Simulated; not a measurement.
Field-gradient calculation, with input and output: TaN

System: TaN (P-6m2, 2 atoms in the cell).
Method: DFT, PBE, PAW with the program's default frozen-core files, scalar-relativistic, no spin polarisation.

The structure derives from an entry of the Crystallography Open Database. It belongs to a series of runs on one base structure; here: equal xx and yy strain of +2 %, PAW files.

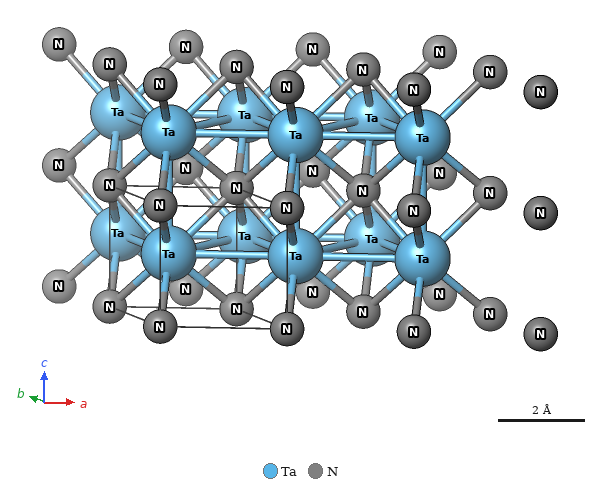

*The input geometry (ball-and-stick view of the cell of the calculation, repeated 3 × 2 × 2, seen slightly off an axis).*

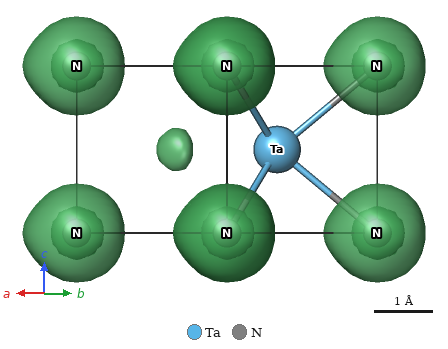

*Isosurface of the ELF at 0.7 (green), seen along [110]. Core shells and regions of very low density are left out. Sticks mark near contacts. The outline is the cell set on symmetry axes.*

Profiles from the grid: Ta–N (2.25 Å): the ELF is about 0.20 at the midpoint. Ta–Ta (2.88 Å): the ELF is about 0.30 at the midpoint. The fields are those of the smooth PAW valence density.

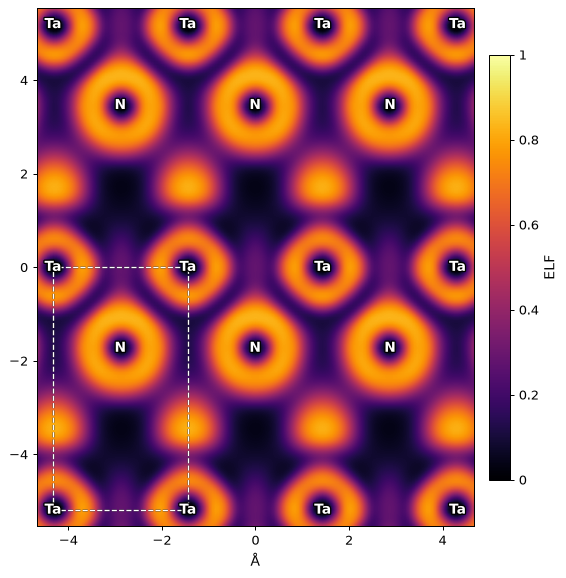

*Electron localisation function on the (110) plane of the conventional cell.*

Atoms in the plane: Ta and N. Ta–N (2.25 Å): the ELF is about 0.20 at the midpoint. Ta–Ta (2.88 Å): the ELF is about 0.30 at the midpoint. The strong features right at Ta lie inside the PAW spheres (semicore, d or f shells) and say nothing about bonding.

The input and output of the run follow.

Input file
```yaml
crystal:
  lattice:
    - [2.9967588356, 0.0, 0.0]
    - [-1.4983794178, 2.5952692806, 0.0]
    - [0.0, 0.0, 2.883]
  atoms:
    - { symbol: Ta, position: [0.3333333333, 0.6666666667, 0.5] }
    - { symbol: "N", position: [0.0, 0.0, 0.0] }
kpoints:
  mp_grid: { grid: [12, 12, 10] }
scf:
  occupations: { method: fermi_dirac, width: 0.02 }
hamiltonian:
  xc: pbe
  pseudopotentials: { kind: paw }
output:
  forces: true
  stress: true
  eigenvalues: true
  efg: { contact_densities: true }
  write_density: true
  write_potential: true
  elf: true
  volumetric_format: npy
```

Launched with:
```bash
dft run input.yaml --threads 1 --pin off --max-ram 3072MiB --backend cpu --events-out ev --progress --plain --runs-dir out
```

What the program printed
```
Ta: output.efg is read without spin–orbit coupling, which moves field gradients at and beside such atoms by some per cent and up to a factor of two; PAW files take it under magnetization.noncollinear and magnetization.spin_orbit
Engine: dft, x86_64-unknown-linux-gnu
Pseudopotentials: kind: paw
Pseudopotential: Ta, paw, valence charge 13, recommended cutoff 420 eV (normal), Ta.paw
Pseudopotential: N, paw, valence charge 5, recommended cutoff 420 eV (normal), N.paw
Functional definition: PBE
  parameter kappa = 0.804
  parameter beta = 0.06672455060314922
  exchange = pbe_x(kappa = kappa, mu = beta*pi^2/3)
  correlation = pbe_c(beta = beta)
Crystal: 2 atoms, lattice volume = 22.422 Å³
Basis set: ecut = 420 eV, 405 PW (Γ), exchange–correlation on 48×48×40 points (8 copies of the dense FFT grid, shifted against one another)
Bands: 13, of which v1, the nominal top of the filled ones, is band 9 counted from 1 (8 counted from 0)
Symmetry: 12 space group operations
Space group: P-6m2 (ITA 187), of the structure as read, at distance tolerance 2.8e-5 Å
k-points: 114 of 1440 (time reversal used)
Non-local potential: Ta, projectors of the file, l = 0: 3, l = 1: 2, l = 2: 2, l = 3: 1
Non-local potential: N, projectors of the file, l = 0: 2, l = 1: 2, l = 2: 1
PAW form: soft (Blöchl's): semilocal exchange-correlation on the pseudo side does not see the compensation charge
PAW one-centre angular grid: Ta, 590 points (default); XC on 64 Gauss nodes
PAW one-centre angular grid: N, 110 points (default); XC on 64 Gauss nodes
Initial density: superposition of atomic densities (neutral atoms: chi_scale 0, normalization atom), corrected by the library's trained network
Initial wavefunctions: pseudopotential atomic-orbital guess
Functional: x = pbe(κ = 0.804, μ = 0.2195149727645171), c = pbe(β = 0.06672455060314922)
SCF iter   1: F=—  HF=-10318.502608 eV  |F-HF|=—  |Δ(HF+E_count)|=         —  Δρ=7.46e-3  dr2=5.60e-3  ethr=1.77e-3  ⟨swp⟩=6.2  Hψ=7689  notcnv=0
preconditioner: auto → none  [insulator: Δε(μ)=0.093 eV  Ē_g=10.701 eV  σ=0.020 eV  W_gap=0.51  n_scr=8 (ndim 8)  ℏωp=24.8 eV  f_vac=0.000  D(μ)=0.05/eV (n_scr^D=0)  ε∞_Penn≈6.4]
SCF iter   2: F=—  HF=-10318.503517 eV  |F-HF|=—  |Δ(HF+E_count)|=   9.09e-4  Δρ=3.70e-3  dr2=1.17e-3  ethr=3.11e-5  ⟨swp⟩=2.2  Hψ=3185  notcnv=0
SCF iter   3: F=—  HF=-10318.504098 eV  |F-HF|=—  |Δ(HF+E_count)|=   5.81e-4  Δρ=3.05e-4  dr2=1.04e-5  ethr=6.51e-6  ⟨swp⟩=2.3  Hψ=2310  notcnv=0
SCF iter   4: F=—  HF=-10318.504112 eV  |F-HF|=—  |Δ(HF+E_count)|=   1.46e-5  Δρ=6.56e-5  dr2=3.28e-7  ethr=5.78e-8  ⟨swp⟩=2.0  Hψ=2412  notcnv=0
iter 5 did not close the SCF: its close was put off for the readings that it lacked (scf_convergence_deferred on its scf_iter line)
SCF iter   5: F=-10318.504113 eV  HF=-10318.504113 eV  |F-HF|=1.52e-8  |Δ(HF+E_count)|=   4.28e-7  Δρ=1.19e-5  dr2=8.49e-9  ethr=1.82e-9  ⟨swp⟩=2.0  Hψ=2017  notcnv=0
SCF iter   6: F=-10318.504113 eV  HF=-10318.504113 eV  |F-HF|=3.09e-11  |Δ(HF+E_count)|=   1.68e-8  Δρ=1.32e-6  dr2=2.28e-10  ethr=4.71e-11  ⟨swp⟩=5.6  Hψ=8001  notcnv=0
SCF 1 converged in 6 iterations: F = -10318.504113 eV  dr2 = 2.28e-10
  greatest PAW one-centre occupation: 0.999 electrons in one spin orbital (limit 2), on the Ta atom at site 0 (counted from 0), in its partial waves of l = 0
SCF converged after 6 iterations
Free energy (F): -10318.504113 eV
Harris-Foulkes:  -10318.504113 eV  (|F-HF|=3.09e-11)
Internal energy: -10318.504044 eV  (E = F + TS)
E sigma→0 (E₀):  -10318.504078 eV
Entropy (-TS):   -0.000069 eV (-0.034 meV/atom)
Fermi energy:    19.453762 eV
--- Per-component energies (eV) ---
  E_band       = -66.889307
  E_kinetic    = 496.981509
  E_local      = -631.515638  (includes V_loc(G=0)·N_el)
  E_nonlocal   = 59.231055
  E_hartree    = 211.045761
  E_xc         = -279.271031
  E_vxc        = -281.468529  (∫ρ·V_xc dr)
  E_paw        = -8523.839660  (= ΣΔE_a)
  E_vpaw       = -132.209386  (= ΣTr[D̂ρ^β])
  E_aug_tail   = 0.000198  (compensation charges beyond the density's cutoff)
  E_ewald      = -1651.136238
  E_smearing   = -0.000069  (= −TS)
  E_closure    = -0.000000  (closes the sum)
  Σ components = -10318.504113   (vs F -10318.504113, Δ=0.00e0)
--- Forces (eV/Å), atoms counted from 1 ---
  atom   1  Ta     0.00000000    -0.00000000     0.00000000
  atom   2  N      0.00000000    -0.00000000     0.00000000
  max |Σ_I F_I| component: 3.33e-16 eV/Å
--- Stress (GPa, compression-positive) ---
      -11.592672       0.000000      -0.000000
        0.000000     -11.592672       0.000000
       -0.000000       0.000000      -0.211658
  P = ⅓ Tr σ = -7.7990 GPa (-77.990 kbar)
--- PAW observables at the nuclei: V_zz in 10²¹ V/m², potentials from the cell's mean, atoms counted from 1 ---
  atom   1  Ta V_zz =    +4.281636   η = 0.0000   by run symmetry: allowed
            electrostatic potential = -14499.815860 V   contact ρ = 8154437.653970 e/Å³
  atom   2  N  V_zz =    -0.202879   η = 0.0000   by run symmetry: allowed
            electrostatic potential = -528.306684 V   contact ρ = 1414.211955 e/Å³
--- Band table (eV; the first three rows and the last of 114) ---
  k-point 0: bands = ["-49.1684", "-15.4746", "-15.3023", "-15.3023", "1.8890", "14.8300", "14.8300", "15.4001", "16.6132", "21.1318", "22.8833", "22.8833", "23.2159"]
  k-point 1: bands = ["-49.1637", "-15.5654", "-15.2947", "-15.2947", "2.0819", "14.6785", "14.9105", "14.9105", "17.1926", "21.5186", "21.7806", "21.7806", "23.9505"]
  k-point 2: bands = ["-49.1513", "-15.7969", "-15.2748", "-15.2748", "2.6108", "13.3304", "15.1226", "15.1226", "18.4031", "20.5976", "20.5976", "22.4279", "24.0646"]
  k-point 113: bands = ["-49.0550", "-16.1231", "-15.7929", "-15.7369", "3.8386", "11.4435", "12.9213", "15.5294", "19.0431", "23.4144", "24.1396", "25.8091", "26.5989"]
```

File rho_z.tsv
```
# z_ang	rho[e/angstrom^3]
# format = dft-planar-average/11
# lattice	2.996758836	0.000000000	0.000000000
# lattice	-1.498379418	2.595269281	0.000000000
# lattice	0.000000000	0.000000000	2.883000000
# sites	2
# site	73	0.000000000	1.730179520	1.441500000
# site	7	0.000000000	-0.000000000	0.000000000
0.000000	7.444556e-1
0.144150	7.222015e-1
0.288300	6.561853e-1
0.432450	5.692619e-1
0.576600	5.246621e-1
0.720750	5.782811e-1
0.864900	7.309258e-1
1.009050	9.320845e-1
1.153200	1.108121e0
1.297350	1.212044e0
1.441500	1.243503e0
1.585650	1.212044e0
1.729800	1.108121e0
1.873950	9.320845e-1
2.018100	7.309258e-1
2.162250	5.782811e-1
2.306400	5.246621e-1
2.450550	5.692619e-1
2.594700	6.561853e-1
2.738850	7.222015e-1
```

File v_z.tsv
```
# z_ang	v_es[eV]	v_tot[eV]
# format = dft-planar-average/11
# xc	pbe
# density_cutoff_ev	1680
# datasets	Ta=:simpson_from_first_knot:soft	N=:simpson_from_first_knot:soft
# lattice	2.996758836	0.000000000	0.000000000
# lattice	-1.498379418	2.595269281	0.000000000
# lattice	0.000000000	0.000000000	2.883000000
# sites	2
# site	73	0.000000000	1.730179520	1.441500000
# site	7	0.000000000	-0.000000000	0.000000000
0.000000	1.022300e1	-2.332860e0
0.144150	1.060879e1	-1.893263e0
0.288300	1.156472e1	-7.551608e-1
0.432450	1.237606e1	2.507227e-1
0.576600	1.226820e1	1.585404e-1
0.720750	1.077923e1	-1.647694e0
0.864900	7.988702e0	-5.119473e0
1.009050	4.720880e0	-9.229437e0
1.153200	1.694211e0	-1.300227e1
1.297350	-4.577428e-1	-1.564683e1
1.441500	-1.231998e0	-1.659519e1
1.585650	-4.577428e-1	-1.564683e1
1.729800	1.694211e0	-1.300227e1
1.873950	4.720880e0	-9.229437e0
2.018100	7.988702e0	-5.119473e0
2.162250	1.077923e1	-1.647694e0
2.306400	1.226820e1	1.585404e-1
2.450550	1.237606e1	2.507227e-1
2.594700	1.156472e1	-7.551608e-1
2.738850	1.060879e1	-1.893263e0
```

Key numbers

- outcome: converged
- space group (tolerance 0.01 Å): P-6m2 (187)
- electrons treated: 18
- free energy: −10318.5041 eV
- Fermi energy: 19.454 eV
- pressure: −7.80 GPa
- field gradient V_zz (10²¹ V/m²): Ta 4.28, N −0.20
- largest force (length of the vector): under 0.001 eV/Å
- hardware: 1 thread of Intel Xeon (Sapphire Rapids), 64 GiB of memory available, shared host
- wall time: 4.1 s
- peak memory: 0.43 GiB

Notes

Warnings of the run: the field gradients leave out spin–orbit coupling. Spin–orbit coupling is left out, which matters for Ta.
